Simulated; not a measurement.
**MgH2O2: single points with varied inputs**

How do the results and run time of MgH2O2 respond when the settings are drawn wide?

Program: an electronic-structure code, Gaussian basis. Level of theory: the settings change from run to run. These are calculated values, not measurements.

## Step 1: The molecule

The structure was relaxed beforehand with PBE0-D4 in a triple-zeta def2 set.

SMILES `[OH][Mg][OH]`, 5 atoms, charge 0, spin multiplicity 1.

Atoms are counted from 1 here; the program's logs count them from 0.

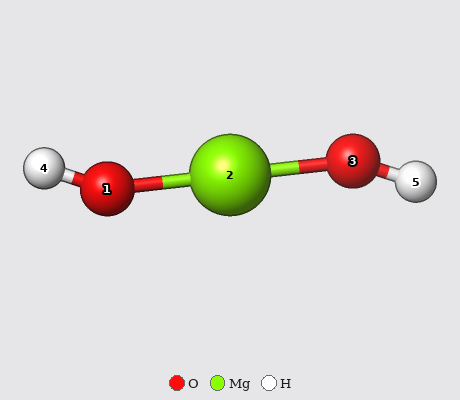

The geometry (oxygen red, magnesium green, hydrogen white); atoms are numbered from 1 in the order of the file.

## Step 2: B3LYP5/6-31G

This run has charge -1, multiplicity 2, restricted open-shell orbitals, relativity set to scalar.

in.yaml reads:

```yaml
crystal:
  periodic: [false, false, false]
  atoms:
    - {symbol: O, position_ang: [-1.620126, -0.045601, -0.687723]}
    - {symbol: Mg, position_ang: [0.010179, -0.017511, -0.008649]}
    - {symbol: O, position_ang: [1.641143, 0.003188, 0.669112]}
    - {symbol: H, position_ang: [-2.565097, -0.111867, -0.662323]}
    - {symbol: H, position_ang: [2.583802, 0.098091, 0.648183]}
basis:
  gaussian: {orbitals: 6-31G}
total_charge: -1
magnetization: {spin_polarized: false, initial_magnetization: 1}
hamiltonian: {xc: {name: B3LYP5}, pseudopotentials: {relativity: scalar}}
```

Launch:

```console
> dft run in.yaml --threads 4 --pin off --events-out ev --progress --plain --max-ram 10444MiB
```

Log:

```text
Functional definition: B3LYP5
  name "B3LYP5"
  cite "Stephens, Devlin, Chabalowski & Frisch, J. Phys. Chem. 98, 11623 (1994) doi:10.1021/j100096a001"
  cite "Becke, Phys. Rev. A 38, 3098 (1988) doi:10.1103/PhysRevA.38.3098"
  cite "Lee, Yang & Parr, Phys. Rev. B 37, 785 (1988) doi:10.1103/PhysRevB.37.785"
  cite "Vosko, Wilk & Nusair, Can. J. Phys. 58, 1200 (1980) doi:10.1139/p80-159"
  parameter a0 = 0.2
  parameter ax = 0.72
  parameter ac = 0.81
  exchange = (1 - a0 - ax)*slater_x + ax*b88_x + a0*exact_x
  correlation = (1 - ac)*vwn5_c + ac*lyp_c
350 factors; integrals over basis functions are off by at most 3.3e-4 eV
mean field evaluation 1: about -9576.1813 eV, gradient 3.2e1 eV
mean field evaluation 2: about -9576.3271 eV, gradient 3.2e1 eV
mean field evaluation 4: about -9578.3290 eV, gradient 1.8e0 eV
mean field evaluation 8: about -9578.3433 eV, gradient 7.3e-2 eV
mean field evaluation 16: about -9578.3433 eV, gradient 2.0e-5 eV
mean field -9578.34330723 eV, -351.9976241064 hartree, gradient 2.0e-5 eV, S^2 0.750000; 0 other end points of the search recorded, 0 dependent functions left out
reference -9578.34352655 eV, -351.9976321663 hartree; 16, 15 occupied and 19, 20 virtual orbitals, 350 factors
Total energy: -9578.34352655 eV, -351.9976321663 hartree
Relativity: scalar
```

Wall time 0.6 s (4 threads of Arm Neoverse V1, shared host).

## Step 3: BLYP/def2-SVP

Options: D4 dispersion.

in.yaml: that of step 2 with these lines changed.

```diff
@@ -9,5 +9,3 @@
 basis:
-  gaussian: {orbitals: 6-31G}
-total_charge: -1
-magnetization: {spin_polarized: false, initial_magnetization: 1}
-hamiltonian: {xc: {name: B3LYP5}, pseudopotentials: {relativity: scalar}}
+  gaussian: {orbitals: def2-SVP}
+hamiltonian: {xc: {name: BLYP}, dispersion: d4}
```

Same command.

Log:

```text
Functional definition: BLYP
  name "BLYP"
  cite "Becke, Phys. Rev. A 38, 3098 (1988) doi:10.1103/PhysRevA.38.3098"
  cite "Lee, Yang & Parr, Phys. Rev. B 37, 785 (1988) doi:10.1103/PhysRevB.37.785"
  parameter beta = 0.0042
  parameter a = 0.04918
  parameter b = 0.132
  parameter c = 0.2533
  parameter d = 0.349
  exchange = b88_x(beta = beta)
  correlation = lyp_c(a = a, b = b, c = c, d = d)
581 factors; their error is unknown
mean field evaluation 1: about -9551.4761 eV, gradient 9.4e1 eV
mean field evaluation 2: about -9388.4181 eV, gradient 2.3e2 eV
mean field evaluation 4: about -9567.5550 eV, gradient 4.1e0 eV
mean field evaluation 8: about -9567.5983 eV, gradient 2.8e-2 eV
mean field -9567.57250315 eV, -351.6018043572 hartree, gradient 3.2e-5 eV, S^2 0.000000; 0 other end points of the search recorded, 0 dependent functions left out
reference -9567.57279236 eV, -351.6018149855 hartree; 15, 15 occupied and 41, 41 virtual orbitals, 581 factors
Total energy: -9567.67476162 eV, -351.6055622865 hartree
```

It took 0.3 s on 4 threads of Arm Neoverse V1, shared host.

## Step 4: B2GP-PLYP/6-31G

Set apart from the defaults: high accuracy.

in.yaml: that of step 3 with these lines changed.

```diff
@@ -9,3 +9,4 @@
 basis:
-  gaussian: {orbitals: def2-SVP}
-hamiltonian: {xc: {name: BLYP}, dispersion: d4}
+  gaussian: {orbitals: 6-31G}
+hamiltonian: {xc: {name: B2GP-PLYP}}
+accuracy: high
```

Launched as before.

Log:

```text
Functional definition: B2GP-PLYP
  name "B2GP-PLYP"
  cite "Karton, Tarnopolsky, Lamère, Schatz & Martin, J. Phys. Chem. A 112, 12868 (2008) doi:10.1021/jp801805p"
  cite "Becke, Phys. Rev. A 38, 3098 (1988) doi:10.1103/PhysRevA.38.3098"
  cite "Lee, Yang & Parr, Phys. Rev. B 37, 785 (1988) doi:10.1103/PhysRevB.37.785"
  parameter a = 0.65
  parameter c = 0.36
  exchange = (1 - a)*b88_x + a*exact_x
  correlation = (1 - c)*lyp_c + c*(mp2_os + mp2_ss)
708 factors; integrals over basis functions are off by at most 5.1e-9 eV
mean field evaluation 1: about -9550.8503 eV, gradient 6.4e1 eV
mean field evaluation 2: about -9550.8614 eV, gradient 6.4e1 eV
mean field evaluation 4: about -9558.1250 eV, gradient 1.9e0 eV
mean field evaluation 8: about -9558.1323 eV, gradient 2.6e-2 eV
mean field evaluation 16: about -9558.1323 eV, gradient 6.2e-6 eV
mean field -9558.13227143 eV, -351.2548822405 hartree, gradient 1.6e-8 eV, S^2 0.000000; 0 other end points of the search recorded, 0 dependent functions left out
3 core orbitals not correlated: weight in the atoms' cores, before any rotation towards them, 1.000 or more for the frozen orbitals, at most 0.000 for the correlated occupied ones
reference -9558.13228813 eV, -351.2548828539 hartree; 12, 12 occupied and 20, 20 virtual orbitals, 708 factors
second order -8.60762166 eV of doubles, -0.00000000 eV of singles
Total energy: -9561.23103192 eV, -351.3687595880 hartree
```

Wall time 0.9 s (4 threads of Arm Neoverse V1, shared host).

## Step 5: rPW86-PBE/def2-SVPD

This run has charge -1, multiplicity 2, atoms shaken by 0.15 Å, a point charge of 0.50 e beside it, D4 dispersion.

in.yaml reads:

```yaml
crystal:
  periodic: [false, false, false]
  atoms:
    - {symbol: O, position_ang: [-1.609914, 0.016054, -0.790894]}
    - {symbol: Mg, position_ang: [-0.192477, -0.105496, -0.252573]}
    - {symbol: O, position_ang: [1.520489, -0.252903, 0.947401]}
    - {symbol: H, position_ang: [-2.468227, -0.223705, -0.912925]}
    - {symbol: H, position_ang: [2.563009, 0.417392, 0.625758]}
basis:
  gaussian: {orbitals: def2-SVPD, point_charges: [{charge: 0.50, position_ang: [7.457, -0.159, -0.206]}]}
total_charge: -1
magnetization: {spin_polarized: true, initial_magnetization: 1}
hamiltonian: {xc: {name: rPW86-PBE}, dispersion: d4}
output: {forces: true}
```

Launched as before.

Log:

```text
Functional definition: rPW86-PBE
  name "rPW86-PBE"
  cite "Murray, Lee & Langreth, J. Chem. Theory Comput. 5, 2754 (2009) doi:10.1021/ct900365q"
  cite "Perdew, Burke & Ernzerhof, Phys. Rev. Lett. 77, 3865 (1996) doi:10.1103/PhysRevLett.77.3865"
  parent pbe
  exchange = rpw86_x
  correlation = pbe_c
706 factors; their error is unknown
mean field evaluation 1: about -9577.6980 eV, gradient 2.8e1 eV
mean field evaluation 2: about -9520.2079 eV, gradient 1.1e2 eV
mean field evaluation 4: about -9581.0129 eV, gradient 6.6e0 eV
mean field evaluation 8: about -9581.2016 eV, gradient 5.7e-2 eV
mean field evaluation 16: about -9581.1709 eV, gradient 8.8e-5 eV
mean field -9581.17085119 eV, -352.1015344304 hartree, gradient 8.8e-5 eV, S^2 0.751636; 2 other end points of the search recorded, 0 dependent functions left out
the calculation of the forces begins
reference -9581.17100212 eV, -352.1015399771 hartree; 16, 15 occupied and 67, 68 virtual orbitals, 706 factors
Total energy: -9581.24326329 eV, -352.1041955261 hartree
Atom 0 at    -1.609914     0.016054    -0.790894 Å, force    -7.402548     1.629973    -3.335465 eV/Å
Atom 1 at    -0.192477    -0.105496    -0.252573 Å, force    12.823571    -0.806771     4.811840 eV/Å
Atom 2 at     1.520489    -0.252903     0.947401 Å, force     2.690188     2.364176    -1.691445 eV/Å
Atom 3 at    -2.468227    -0.223705    -0.912925 Å, force    -3.995006    -0.830812    -0.770217 eV/Å
Atom 4 at     2.563009     0.417392     0.625758 Å, force    -3.940538    -2.354164     0.968174 eV/Å
Dipole moment:    -1.200317     0.012417    -0.149297 e Å
```

Run time: 2.9 s. Hardware: 4 threads of Arm Neoverse V1, shared host.

Largest force 13.720 eV/Å, ⟨S²⟩ 0.752.

## Step 6: wB97X-V/def2-TZVP

This run has atoms shaken by 0.08 Å.

in.yaml reads:

```yaml
crystal:
  periodic: [false, false, false]
  atoms:
    - {symbol: O, position_ang: [-1.641488, -0.151894, -0.616994]}
    - {symbol: Mg, position_ang: [-0.043289, 0.018632, 0.123902]}
    - {symbol: O, position_ang: [1.705488, 0.088117, 0.679662]}
    - {symbol: H, position_ang: [-2.496226, -0.121604, -0.696625]}
    - {symbol: H, position_ang: [2.504964, 0.297813, 0.585126]}
basis:
  gaussian: {orbitals: def2-TZVP}
hamiltonian: {xc: {name: wB97X-V}}
output: {forces: true}
```

The command is unchanged.

Log:

```text
Functional definition: wB97X-V
  name "wB97X-V"
  cite "Mardirossian & Head-Gordon, Phys. Chem. Chem. Phys. 16, 9904 (2014) doi:10.1039/C3CP54374A"
  cite "Becke, J. Chem. Phys. 107, 8554 (1997) doi:10.1063/1.475007"
  cite "Vydrov & Van Voorhis, J. Chem. Phys. 133, 244103 (2010) doi:10.1063/1.3521275"
  parameter omega = 0.3/bohr
  parameter cx = 0.167
  parameter cx1 = 0.603
  parameter cx2 = 1.194
  parameter css0 = 0.556
  parameter css1 = -0.257
  parameter cos0 = 1.219
  parameter cos1 = -1.850
  parameter b = 6.0
  parameter c = 0.01
  exchange = spin_sum(e_x_unif_sr(omega)*poly(b97_u_x, 1 - cx, cx1, cx2)) + cx*exact_x_sr(omega) + exact_x_lr(omega)
  correlation = spin_sum(e_c_pw_same_spin*poly(b97_u_same, css0, css1))
      + integral(e_c_pw_opposite_spin*poly(b97_u_opposite, cos0, cos1)) + vv10(b, c)
678 factors; their error is unknown
171 factors; integrals over basis functions are off by at most 4.0e-5 eV
mean field evaluation 1: about -9561.6232 eV, gradient 8.0e1 eV
mean field evaluation 2: about -9556.0830 eV, gradient 9.9e1 eV
mean field evaluation 4: about -9571.8971 eV, gradient 7.7e-1 eV
mean field evaluation 8: about -9571.9166 eV, gradient 3.4e-2 eV
mean field -9571.91661154 eV, -351.7614473959 hartree, gradient 2.9e-5 eV, S^2 0.000000; 0 other end points of the search recorded, 0 dependent functions left out
the calculation of the forces begins
reference -9571.91660969 eV, -351.7614473281 hartree; 15, 15 occupied and 91, 91 virtual orbitals, 678 factors
Total energy: -9571.91660969 eV, -351.7614473281 hartree
Atom 0 at    -1.641488    -0.151894    -0.616994 Å, force     7.081750    -0.198653     0.817702 eV/Å
Atom 1 at    -0.043289     0.018632     0.123902 Å, force     1.162016    -0.005302     0.171028 eV/Å
Atom 2 at     1.705488     0.088117     0.679662 Å, force   -11.023527    -2.610245     0.848004 eV/Å
Atom 3 at    -2.496226    -0.121604    -0.696625 Å, force    -7.053625     0.232578    -0.690666 eV/Å
Atom 4 at     2.504964     0.297813     0.585126 Å, force     9.833386     2.581621    -1.146068 eV/Å
Dipole moment:    -0.130142     0.133516     0.056095 e Å
```

Wall time 1.8 s (4 threads of Arm Neoverse V1, shared host).

Largest force 11.360 eV/Å, dipole 0.94 D.

## Step 7: RPA/6-31G*

This run has the search for lower states set to light.

in.yaml reads:

```yaml
crystal:
  periodic: [false, false, false]
  atoms:
    - {symbol: O, position_ang: [-1.620126, -0.045601, -0.687723]}
    - {symbol: Mg, position_ang: [0.010179, -0.017511, -0.008649]}
    - {symbol: O, position_ang: [1.641143, 0.003188, 0.669112]}
    - {symbol: H, position_ang: [-2.565097, -0.111867, -0.662323]}
    - {symbol: H, position_ang: [2.583802, 0.098091, 0.648183]}
basis:
  gaussian: {orbitals: "6-31G*"}
hamiltonian: {xc: {name: PBE}}
correlation: {method: rpa}
scf: {lower_state_search: light}
```

Same command.

Log:

```text
Functional definition: PBE
  name "PBE"
  cite "Perdew, Burke & Ernzerhof, Phys. Rev. Lett. 77, 3865 (1996) doi:10.1103/PhysRevLett.77.3865"
  parent pbe
  parameter kappa = 0.804
  parameter beta = 0.06672455060314922
  exchange = pbe_x(kappa = kappa, mu = beta*pi^2/3)
  correlation = pbe_c(beta = beta)
451 factors; integrals over basis functions are off by at most 5.6e-4 eV
mean field evaluation 1: about -9549.6384 eV, gradient 9.1e1 eV
mean field evaluation 2: about -9549.6368 eV, gradient 9.1e1 eV
mean field evaluation 4: about -9562.4973 eV, gradient 2.8e1 eV
mean field evaluation 8: about -9564.2848 eV, gradient 7.8e-1 eV
mean field evaluation 16: about -9564.2860 eV, gradient 1.6e-5 eV
mean field evaluation 32: about -9521.0918 eV, gradient 1.8e1 eV
mean field -9564.28597278 eV, -351.4810265940 hartree, gradient 1.4e-6 eV, S^2 0.000000; 0 other end points of the search recorded, 0 dependent functions left out
3 core orbitals not correlated: weight in the atoms' cores, before any rotation towards them, 1.000 or more for the frozen orbitals, at most 0.000 for the correlated occupied ones
reference -9538.19518789 eV, -350.5222079341 hartree; 12, 12 occupied and 38, 38 virtual orbitals, 451 factors
Total energy: -9554.41607540 eV, -351.1183145553 hartree
```

It took 0.55 s on 4 threads of Arm Neoverse V1, shared host.

## Step 8: PBEsol/def2-TZVPP

in.yaml: that of step 7 with these lines changed.

```diff
@@ -9,5 +9,3 @@
 basis:
-  gaussian: {orbitals: "6-31G*"}
-hamiltonian: {xc: {name: PBE}}
-correlation: {method: rpa}
-scf: {lower_state_search: light}
+  gaussian: {orbitals: def2-TZVPP}
+hamiltonian: {xc: {name: PBEsol}}
```

Same command.

Log:

```text
Functional definition: PBEsol
  name "PBEsol"
  cite "Perdew et al., Phys. Rev. Lett. 100, 136406 (2008) doi:10.1103/PhysRevLett.100.136406"
  cite "Perdew, Burke & Ernzerhof, Phys. Rev. Lett. 77, 3865 (1996) doi:10.1103/PhysRevLett.77.3865"
  parent pbesol
  exchange = pbesol_x
  correlation = pbesol_c
708 factors; their error is unknown
mean field evaluation 1: about -9525.5156 eV, gradient 1.0e2 eV
mean field evaluation 2: about -9377.1163 eV, gradient 2.4e2 eV
mean field evaluation 4: about -9541.9097 eV, gradient 4.0e0 eV
mean field evaluation 8: about -9541.9415 eV, gradient 4.7e-2 eV
mean field -9541.93435688 eV, -350.6596198601 hartree, gradient 7.3e-5 eV, S^2 0.000000; 0 other end points of the search recorded, 0 dependent functions left out
reference -9541.93439558 eV, -350.6596212820 hartree; 15, 15 occupied and 107, 107 virtual orbitals, 708 factors
Total energy: -9541.93439558 eV, -350.6596212820 hartree
```

It took 0.45 s on 4 threads of Arm Neoverse V1, shared host.

## Step 9: wB97M-V/6-31G

This run has high accuracy.

in.yaml: that of step 8 with these lines changed.

```diff
@@ -9,3 +9,5 @@
 basis:
-  gaussian: {orbitals: def2-TZVPP}
-hamiltonian: {xc: {name: PBEsol}}
+  gaussian: {orbitals: 6-31G}
+hamiltonian: {xc: {name: wB97M-V}}
+accuracy: high
+output: {forces: true}
```

Same command.

Log:

```text
Functional definition: wB97M-V
  name "wB97M-V"
  cite "Mardirossian & Head-Gordon, J. Chem. Phys. 144, 214110 (2016) doi:10.1063/1.4952647"
  cite "Becke, J. Chem. Phys. 107, 8554 (1997) doi:10.1063/1.475007"
  cite "Vydrov & Van Voorhis, J. Chem. Phys. 133, 244103 (2010) doi:10.1063/1.3521275"
  # Of w^i u^j: cxij and so on, Table III.
  parameter omega = 0.3/bohr
  parameter cx = 0.15
  parameter cx01 = 1.007
  parameter cx10 = 0.259
  parameter css00 = 0.443
  parameter css04 = -1.437
  parameter css10 = -4.535
  parameter css20 = -3.390
  parameter css43 = 4.278
  parameter cos00 = 1.000
  parameter cos10 = 1.358
  parameter cos20 = 2.924
  parameter cos21 = -8.812
  parameter cos60 = -1.390
  parameter cos61 = 9.142
  parameter b = 6.0
  parameter c = 0.01
  gx(w, u) = 1 - cx + cx01*u + cx10*w
  gss(w, u) = css00 + css04*u^4 + css10*w + css20*w^2 + css43*w^4*u^3
  gos(w, u) = cos00 + cos10*w + (cos20 + cos21*u)*w^2 + (cos60 + cos61*u)*w^6
  exchange = spin_sum(e_x_unif_sr(omega)*gx(b97_w, b97_u_x)) + cx*exact_x_sr(omega) + exact_x_lr(omega)
  correlation = spin_sum(e_c_pw_mod_same_spin*gss(b97_w, b97_u_same))
      + integral(e_c_pw_mod_opposite_spin*gos(b97_w_opposite, b97_u_opposite)) + vv10(b, c)
708 factors; integrals over basis functions are off by at most 5.1e-9 eV
246 factors; integrals over basis functions are off by at most 2.5e-9 eV
mean field evaluation 1: about -9561.1332 eV, gradient 6.9e1 eV
mean field evaluation 2: about -9557.5034 eV, gradient 8.4e1 eV
mean field evaluation 4: about -9569.7625 eV, gradient 3.5e-1 eV
mean field evaluation 8: about -9569.7584 eV, gradient 1.3e-2 eV
mean field evaluation 16: about -9569.7584 eV, gradient 6.7e-6 eV
mean field -9569.75840546 eV, -351.6821347855 hartree, gradient 3.3e-8 eV, S^2 0.000000; 0 other end points of the search recorded, 0 dependent functions left out
the calculation of the forces begins
reference -9569.75841082 eV, -351.6821349822 hartree; 15, 15 occupied and 20, 20 virtual orbitals, 708 factors
Total energy: -9569.75841082 eV, -351.6821349822 hartree
Atom 0 at    -1.620126    -0.045601    -0.687723 Å, force     0.466235     0.000653     0.265125 eV/Å
Atom 1 at     0.010179    -0.017511    -0.008649 Å, force     0.000807    -0.009437    -0.001562 eV/Å
Atom 2 at     1.641143     0.003188     0.669112 Å, force    -0.465738     0.009244    -0.263479 eV/Å
Atom 3 at    -2.565097    -0.111867    -0.662323 Å, force    -0.441357    -0.011060    -0.156820 eV/Å
Atom 4 at     2.583802     0.098091     0.648183 Å, force     0.440053     0.010601     0.156737 eV/Å
Dipole moment:    -0.001395     0.016636     0.002700 e Å
```

Wall time 11 s (4 threads of Arm Neoverse V1, shared host); peak memory 0.35 GiB.

Largest force 0.536 eV/Å, dipole 0.08 D.

## Step 10: The runs in one table

| level | charge | multiplicity | geometry | functions | energy (eV) | time |
| --- | --- | --- | --- | --- | --- | --- |
| B3LYP5/6-31G | -1 | 2 | relaxed | 35 | -9578.344 | 0.6 s |
| BLYP/def2-SVP | 0 | 1 | relaxed | 56 | -9567.675 | 0.3 s |
| B2GP-PLYP/6-31G | 0 | 1 | relaxed | 35 | -9561.231 | 0.9 s |
| rPW86-PBE/def2-SVPD | -1 | 2 | shaken, point charge | 83 | -9581.243 | 2.9 s |
| wB97X-V/def2-TZVP | 0 | 1 | shaken | 106 | -9571.917 | 1.8 s |
| RPA/6-31G* | 0 | 1 | relaxed | 53 | -9554.416 | 0.55 s |
| PBEsol/def2-TZVPP | 0 | 1 | relaxed | 122 | -9541.934 | 0.45 s |
| wB97M-V/6-31G | 0 | 1 | relaxed | 35 | -9569.758 | 11 s |

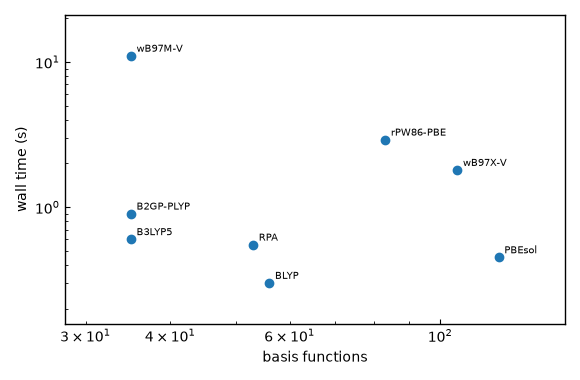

Wall time against the number of basis functions (shared host).

## Step 11: What came out

| quantity | value |
| --- | --- |
| runs | 8 |
| quickest | BLYP/def2-SVP, 0.3 s |
| slowest | wB97M-V/6-31G, 11 s |
| spread of total energies, same state and geometry | 27.8 eV |

**Reading.** wB97M-V/6-31G took 37 times as long as BLYP/def2-SVP. The jobs differ in tasks and options as well as level. The totals spread over 28 eV; they can't be compared across methods or bases. At the PBE0-D4/def2-TZVP geometry and in the same state, runs without warnings or point charges leave forces up to 0.54 eV/Å (wB97M-V/6-31G), against 11.4 eV/Å where the atoms were moved.
